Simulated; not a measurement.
Run report: MoW, single-point calculation

- system: MoW (interface cell, 10 atoms in the cell)
- method: DFT, r2SCAN, plane waves, PAW, no spin polarisation (unnamed code)

The structure derives from an entry of the Crystallography Open Database.

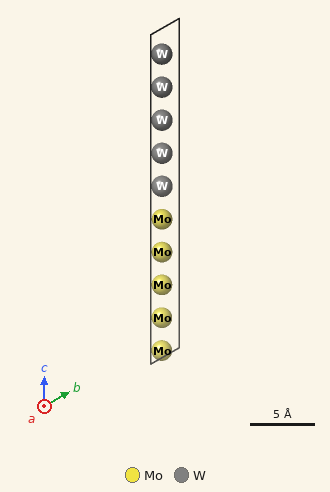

*The structure (spheres-only view of the cell of the calculation, along the a axis). An atom can appear more than once, as a periodic image.*

Results in brief:

| quantity | value |
| --- | --- |
| outcome | converged |
| electrons treated | 140 |
| free energy | −76597.2731 eV |
| Fermi energy | 21.197 eV |
| gap on the k-point mesh | none (metallic) |
| largest force (length of the vector) | 0.013 eV/Å |
| hardware | 2 threads of Intel Xeon @ 2.90GHz (Ice Lake), 32 GiB of memory available, shared host |
| wall time | 85 s (CPU time 2.7 min) |
| peak memory | 1.5 GiB |

Notes:

Settings chosen away from the usual ones: kpoints.mp_grid.shift set to [0.5, 0.5, 0.5]; hamiltonian.pseudopotentials set to {"kind": "paw", "source": "jth"}. These settings are looser than, or depart from, a standard set-up, so the numbers are not reference values for this system. Notes on the run: the cutoff is below the recommended one. Spin–orbit coupling is left out, which matters for W.

Input file:
```yaml
crystal:
  lattice:
    - [2.7283491638, -1.044e-07, -0.0006345613]
    - [-0.9094498197, 2.5723122254, -0.0006345613]
    - [9.1058836095, 12.8776640981, 22.4121655285]
  atoms:
    - { symbol: Mo, position: [0.3879068415, 0.3879068415, 0.0220759591] }
    - { symbol: Mo, position: [0.3896733834, 0.3896733834, 0.1216929741] }
    - { symbol: Mo, position: [0.3919136804, 0.3919136804, 0.2212135628] }
    - { symbol: Mo, position: [0.3941539774, 0.3941539774, 0.3207341514] }
    - { symbol: Mo, position: [0.3959205193, 0.3959205193, 0.4203511664] }
    - { symbol: W, position: [0.3959979787, 0.3959979787, 0.5203505904] }
    - { symbol: W, position: [0.3940293668, 0.3940293668, 0.6207748095] }
    - { symbol: W, position: [0.3919136804, 0.3919136804, 0.7212135628] }
    - { symbol: W, position: [0.389797994, 0.389797994, 0.821652316] }
    - { symbol: W, position: [0.3878293821, 0.3878293821, 0.9220765351] }
basis:
  ecutwfc: 500
kpoints:
  mp_grid: { grid: [13, 13, 2], shift: [0.5, 0.5, 0.5] }
hamiltonian:
  xc: r2scan
  pseudopotentials: { kind: paw, source: jth }
scf:
  occupations: { method: gaussian, width: 0.1 }
output:
  forces: true
  eigenvalues: true
  stress: true
```

Run as:
```bash
dft run input.yaml --threads 2 --pin off --max-ram 5120MiB --backend cpu --events-out ev --progress --plain --runs-dir out
```

Output:
```
Warning: basis.ecutwfc = 500 eV is below the records' recommended 1800 eV, and the density's cutoff is lower with it unless basis.ecutrho_ratio is high enough to keep the records' density cutoff: compare with a run at a higher cutoff
Warning: [file] the checks of this Mo dataset prove no rule for summing its radial tables, as where they were carried onto another mesh than they were made on, and Gregory's rule is taken, under which a leading mesh point left out moves its sums only by what lay on the interval it spanned. That does not make them correct, and they differ from Quantum ESPRESSO's on this file; a re-export a fraction of a mesh step off can move them. hamiltonian.pseudopotentials.radial_quadrature: simpson_from_first_knot sums it by `pw.x`'s rule; on a PAW file no value gives `pw.x`'s numbers. What more to know: hamiltonian.pseudopotentials.radial_quadrature, in the input reference
Warning: [file] the checks of this W dataset prove no rule for summing its radial tables, as where they were carried onto another mesh than they were made on, and Gregory's rule is taken, under which a leading mesh point left out moves its sums only by what lay on the interval it spanned. That does not make them correct, and they differ from Quantum ESPRESSO's on this file; a re-export a fraction of a mesh step off can move them. hamiltonian.pseudopotentials.radial_quadrature: simpson_from_first_knot sums it by `pw.x`'s rule; on a PAW file no value gives `pw.x`'s numbers. What more to know: hamiltonian.pseudopotentials.radial_quadrature, in the input reference
Engine: dft, x86_64-unknown-linux-gnu
Pseudopotentials: kind: paw
Pseudopotential: Mo, paw, valence charge 14, recommended cutoff 1800 eV (normal), Mo.paw
Pseudopotential: W, paw, valence charge 14, recommended cutoff 1290 eV (normal), W.paw
Functional definition: r2SCAN
  parameter k0 = 0.174
  parameter k1 = 0.065
  parameter a1 = 4.9479
  exchange = r2scan_x(k0 = k0, k1 = k1, a1 = a1)
  correlation = r2scan_c
Crystal: 10 atoms, lattice volume = 157.337 Å³
Basis set: ecut = 500 eV, 3937 PW (Γ), exchange–correlation on 80×80×800 points (64 copies of the dense FFT grid, shifted against one another)
Bands: 84, of which v1, the nominal top of the filled ones, is band 70 counted from 1 (69 counted from 0)
Symmetry: 4 space group operations
Space group: C2/m (ITA 12), of the structure as read, at distance tolerance 5.4e-5 Å
k-points: 91 of 338
Non-local potential: Mo, projectors of the file, l = 0: 2, l = 1: 2, l = 2: 2
Non-local potential: W, projectors of the file, l = 0: 2, l = 1: 2, l = 2: 2
PAW form: soft (Blöchl's): semilocal exchange-correlation on the pseudo side does not see the compensation charge
PAW frozen core: Mo, regenerated for the run's functional (the file was generated under x = pbe(κ = 0.804, μ = 0.2195149727645171), c = pbe(β = 0.06672455060314922))
PAW frozen core: W, regenerated for the run's functional (the file was generated under x = pbe(κ = 0.804, μ = 0.2195149727645171), c = pbe(β = 0.06672455060314922))
PAW one-centre angular grid: Mo, 590 points (default); XC on 160 Gauss nodes
PAW one-centre angular grid: W, 590 points (default); XC on 160 Gauss nodes
Initial density: superposition of atomic densities (chi_scale 0.1, normalization cell, long waves of neutral atoms (reshape's long-wave potential 8.01 eV rms, cloud 3.16 Å wide))
Initial wavefunctions: pseudopotential atomic-orbital guess
Functional: x = r2scan, c = r2scan; τ floored in thin density (d = 2e-4 eV/Å³)
SCF iter   1: F=—  HF=-76600.028017 eV  |F-HF|=—  |Δ(HF+E_count)|=         —  Δρ=8.84e-2  dr2=1.31e1  dr2_τ=1.86e-1  ethr=3.10e-3  ⟨swp⟩=5.1  Hψ=35888  notcnv=0
preconditioner: auto → Kerker (q_TF=auto, 2.676 Å⁻¹)  [metal: Δε(μ)=0.012 eV  Ē_g=5.307 eV  σ=0.100 eV  W_gap=0.06  n_scr=46 (ndim 8)  ℏωp=22.9 eV  f_vac=0.000  D(μ)=4.86/eV (n_scr^D=16)]
SCF iter   2: F=—  HF=-76597.892594 eV  |F-HF|=—  |Δ(HF+E_count)|=    2.14e0  Δρ=5.16e-2  dr2=6.37e0  dr2_τ=4.95e-2  ethr=3.10e-3  ⟨swp⟩=2.7  Hψ=14478  notcnv=0  defer=621
SCF iter   3: F=—  HF=-76597.170389 eV  |F-HF|=—  |Δ(HF+E_count)|=   7.22e-1  Δρ=1.16e-2  dr2=2.15e0  dr2_τ=7.69e-3  ethr=3.10e-3  ⟨swp⟩=2.3  Hψ=11776  notcnv=0  defer=621
SCF iter   4: F=—  HF=-76597.277460 eV  |F-HF|=—  |Δ(HF+E_count)|=   1.07e-1  Δρ=7.52e-3  dr2=1.96e-1  dr2_τ=1.04e-2  ethr=1.53e-3  ⟨swp⟩=2.5  Hψ=8824  notcnv=0  defer=625
SCF iter   5: F=—  HF=-76597.273491 eV  |F-HF|=—  |Δ(HF+E_count)|=   3.97e-3  Δρ=1.74e-3  dr2=5.72e-3  dr2_τ=1.61e-4  ethr=1.40e-4  ⟨swp⟩=2.3  Hψ=10223  notcnv=0  defer=624
SCF iter   6: F=—  HF=-76597.273268 eV  |F-HF|=—  |Δ(HF+E_count)|=   2.23e-4  Δρ=5.07e-4  dr2=1.86e-2  dr2_τ=4.92e-5  ethr=4.08e-6  ⟨swp⟩=3.0  Hψ=14270  notcnv=0  defer=624
SCF iter   7: F=—  HF=-76597.273213 eV  |F-HF|=—  |Δ(HF+E_count)|=   5.53e-5  Δρ=3.12e-4  dr2=4.31e-3  dr2_τ=4.81e-6  ethr=4.08e-6  ⟨swp⟩=1.1  Hψ=7027  notcnv=0  defer=624
SCF iter   8: F=—  HF=-76597.273194 eV  |F-HF|=—  |Δ(HF+E_count)|=   1.89e-5  Δρ=7.22e-5  dr2=2.63e-5  dr2_τ=6.67e-7  ethr=3.08e-6  ⟨swp⟩=1.1  Hψ=7046  notcnv=0  defer=624
SCF iter   9: F=—  HF=-76597.273106 eV  |F-HF|=—  |Δ(HF+E_count)|=   8.81e-5  Δρ=2.21e-5  dr2=5.59e-6  dr2_τ=2.52e-8  ethr=1.88e-8  ⟨swp⟩=1.5  Hψ=7810  notcnv=0  defer=624
SCF iter  10: F=—  HF=-76597.273106 eV  |F-HF|=—  |Δ(HF+E_count)|=   8.18e-8  Δρ=7.00e-6  dr2=3.79e-7  dr2_τ=7.49e-9  ethr=4.00e-9  ⟨swp⟩=1.5  Hψ=7096  notcnv=0  defer=624
SCF iter  11: F=-76597.273106 eV  HF=-76597.273106 eV  |F-HF|=3.14e-8  |Δ(HF+E_count)|=  7.13e-10  Δρ=1.96e-6  dr2=3.79e-8  dr2_τ=1.06e-9  ethr=7.14e-11  ⟨swp⟩=10.6  Hψ=30531  notcnv=0
SCF 1 converged in 11 iterations: F = -76597.273106 eV  dr2 = 3.79e-8
  greatest PAW one-centre occupation: 1.000 electrons in one spin orbital (limit 2), on the W atom at site 8 (counted from 0), in its partial waves of l = 0
```

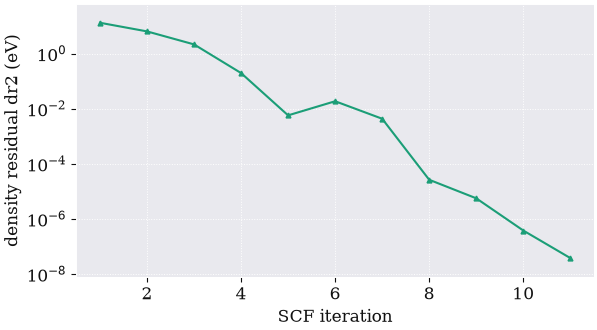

*Convergence of the self-consistent field: density residual dr2 against the SCF iteration.*

The residual comes down, with one marked jump up, by a factor of about 3, at step 6.

```
SCF converged after 11 iterations
Free energy (F): -76597.273106 eV
Harris-Foulkes:  -76597.273106 eV  (|F-HF|=3.14e-8)
Internal energy: -76597.243834 eV  (E = F + TS)
E sigma→0 (E₀):  -76597.258470 eV
Entropy (-TS):   -0.029273 eV (-2.927 meV/atom)
Fermi energy:    21.196753 eV
--- Per-component energies (eV) ---
  E_band       = -895.056049
  E_kinetic    = 2235.213841
  E_local      = -7531.928427  (includes V_loc(G=0)·N_el)
  E_nonlocal   = 3629.043612
  E_hartree    = 2744.247216
  E_xc         = -1435.988141
  E_vxc        = -1359.219130  (∫ρ·V_xc dr)
  E_paw        = -59969.169835  (= ΣΔE_a)
  E_vpaw       = -3444.382449  (= ΣTr[D̂ρ^β])
  E_aug_tail   = 0.000635  (compensation charges beyond the density's cutoff)
  E_vtau       = 87.723729  (kinetic-family band-sum trace: ∫τ·v_τ [+ j·A + Jᵃ·Aᵃ] dr)
  E_ewald      = -16264.548018
  E_core_change = -4.114716  (= ΣΔE_core)
  E_smearing   = -0.029273  (= −TS)
  E_closure    = -0.000000  (closes the sum)
  Σ components = -76597.273106   (vs F -76597.273106, Δ=0.00e0)
--- Forces (eV/Å), atoms counted from 1 ---
  atom   1  Mo    -0.00164790    -0.00233048    -0.00772289
  atom   2  Mo     0.00182674     0.00258340    -0.01283634
  atom   3  Mo     0.00000000    -0.00000000     0.00000000
  atom   4  Mo    -0.00182674    -0.00258340     0.01283634
  atom   5  Mo     0.00164790     0.00233048     0.00772289
  atom   6  W      0.00145008     0.00205073    -0.00431386
  atom   7  W     -0.00096670    -0.00136713     0.01018951
  atom   8  W     -0.00000000     0.00000000     0.00000000
  atom   9  W      0.00096670     0.00136713    -0.01018951
  atom  10  W     -0.00145008    -0.00205073     0.00431386
  max |Σ_I F_I| component: 8.67e-19 eV/Å
--- Stress (GPa, compression-positive) ---
        3.151250      -0.042144      -0.028865
       -0.042144       3.121449      -0.040821
       -0.028865      -0.040821       0.785396
  P = ⅓ Tr σ = 2.3527 GPa (23.527 kbar)
--- Band table (eV; the first three rows and the last of 91) ---
  k-point 0: bands = ["-54.8992", "-54.8701", "-54.8329", "-54.7984", "-54.7761", "-42.0027", "-41.9589", "-41.8909", "-41.8195", "-41.7606", "-19.0378", "-18.8190", "-18.5122", "-18.1957", "-18.1646", "-18.0889", "-17.9678", "-17.9421", "-17.8441", "-17.8155", "-17.7766", "-17.7719", "-17.7659", "-17.7514", "-17.7514", "-15.8671", "-15.6127", "-15.2649", "-14.9508", "-14.9141", "-14.8557", "-14.7233", "-14.6723", "-14.5711", "-14.5467", "-14.5300", "-14.5299", "-14.5105", "-14.5051", "-14.4965", "11.5373", "12.3228", "13.3275", "14.1372", "14.3678", "14.7874", "15.1237", "15.6944", "15.9225", "15.9629", "17.5326", "17.7056", "17.7965", "18.1334", "18.2928", "18.7834", "18.9730", "19.1650", "19.2015", "19.3364", "19.4525", "19.5102", "19.5589", "19.5939", "19.6321", "19.8104", "19.8625", "19.9654", "20.4785", "20.5738", "20.7477", "21.0337", "21.7608", "22.0215", "22.2271", "22.6365", "22.6653", "22.8676", "22.9622", "22.9959", "23.0741", "23.0978", "23.2581", "23.3034"]
  k-point 1: bands = ["-54.8992", "-54.8701", "-54.8329", "-54.7984", "-54.7761", "-42.0027", "-41.9589", "-41.8909", "-41.8195", "-41.7606", "-19.0378", "-18.8190", "-18.5122", "-18.1957", "-18.1646", "-18.0889", "-17.9678", "-17.9421", "-17.8441", "-17.8155", "-17.7766", "-17.7719", "-17.7659", "-17.7514", "-17.7514", "-15.8671", "-15.6127", "-15.2649", "-14.9507", "-14.9141", "-14.8557", "-14.7234", "-14.6723", "-14.5711", "-14.5467", "-14.5300", "-14.5299", "-14.5105", "-14.5051", "-14.4965", "11.5378", "12.3187", "13.3598", "14.0003", "14.5294", "14.7573", "15.1052", "15.6833", "15.9235", "15.9664", "17.5385", "17.6664", "17.8833", "18.0112", "18.4402", "18.6221", "19.1231", "19.1335", "19.1487", "19.3117", "19.3849", "19.4770", "19.6911", "19.7036", "19.7708", "19.7759", "19.7922", "20.0921", "20.1945", "20.2850", "21.0271", "21.3212", "21.4040", "21.9219", "22.5956", "22.6447", "22.7182", "22.8568", "22.9435", "22.9961", "23.0849", "23.0973", "23.2085", "23.2589"]
  k-point 2: bands = ["-54.8852", "-54.8580", "-54.8236", "-54.7919", "-54.7716", "-41.9765", "-41.9366", "-41.8737", "-41.8077", "-41.7528", "-18.9873", "-18.8041", "-18.5495", "-18.2886", "-18.2098", "-18.1367", "-18.0248", "-17.9953", "-17.9001", "-17.8579", "-17.8394", "-17.8271", "-17.8105", "-17.7941", "-17.7888", "-15.8145", "-15.6033", "-15.3132", "-15.0418", "-14.9739", "-14.9030", "-14.7573", "-14.7500", "-14.6290", "-14.5952", "-14.5898", "-14.5806", "-14.5703", "-14.5421", "-14.5251", "12.0376", "12.7829", "13.8062", "14.4135", "15.0275", "15.2268", "15.5221", "16.0956", "16.3497", "16.3952", "17.5645", "17.6930", "17.9207", "17.9508", "18.4615", "18.4872", "18.6659", "18.6760", "19.0322", "19.0481", "19.1900", "19.2141", "19.3217", "19.3799", "19.4991", "19.5140", "19.7390", "19.7790", "20.5002", "20.5336", "20.6059", "20.9770", "21.7216", "21.7928", "22.5570", "22.6004", "22.6534", "22.7808", "22.8770", "23.0425", "23.0992", "23.2302", "23.2488", "23.2874"]
  k-point 90: bands = ["-54.7492", "-54.7264", "-54.6980", "-54.6722", "-54.6563", "-41.7274", "-41.6980", "-41.6493", "-41.5980", "-41.5542", "-19.1307", "-19.0534", "-18.9499", "-18.8511", "-18.7812", "-18.6850", "-18.6533", "-18.5964", "-18.4903", "-18.4727", "-18.3507", "-18.2644", "-18.2594", "-18.0282", "-17.8512", "-15.9504", "-15.8743", "-15.7614", "-15.6426", "-15.5476", "-15.4791", "-15.4488", "-15.3836", "-15.2713", "-15.2497", "-15.1116", "-15.0227", "-15.0051", "-14.7715", "-14.5780", "14.8845", "15.3161", "15.3330", "15.3942", "15.6014", "15.6554", "15.8201", "15.8643", "15.9991", "16.1115", "16.2022", "16.5222", "16.5251", "16.5480", "17.2144", "17.6396", "17.8886", "18.0479", "18.3567", "19.0013", "19.0479", "19.9406", "20.0501", "21.0129", "21.1100", "21.3691", "21.5565", "21.7511", "22.1257", "22.2043", "22.2170", "22.6182", "22.7560", "23.2560", "23.5115", "23.7680", "24.2984", "24.7147", "24.8652", "25.4189", "25.4540", "25.5402", "25.7219", "25.8497"]
```
